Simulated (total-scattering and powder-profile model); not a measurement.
# Ripples and resolution in the pair distribution function of FeCl₃

FeCl₃, trigonal, space group P312 (No. 149), a = 6.100 Å and c = 17.938 Å (computed by DFT). G(r) was computed from the structure for X-rays, with the data cut at Q = 8 and 20 Å⁻¹.

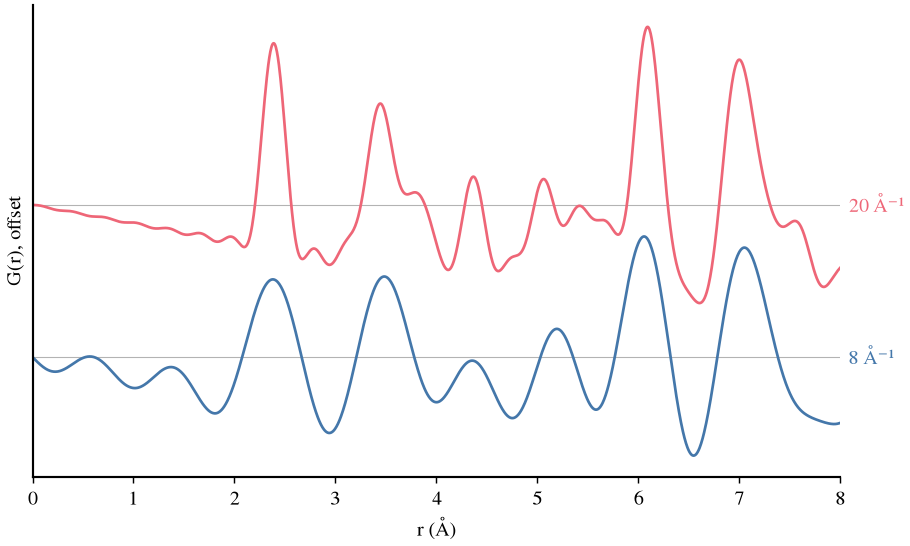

Two distances can be told apart only if they differ by about π/Q_max, which is 0.39 Å at 8 Å⁻¹ and 0.16 Å at 20 Å⁻¹. Thermal motion sets another limit: the pairs at the first distance alone give a peak about 0.23 Å wide, however far the data go. The cut also leaves ripples around every peak, with a period of about 2π/Q_max, 0.79 Å in the lowest curve. They are no distances, though they look like small peaks. The run says nothing on whether this crystal structure is the stable one.
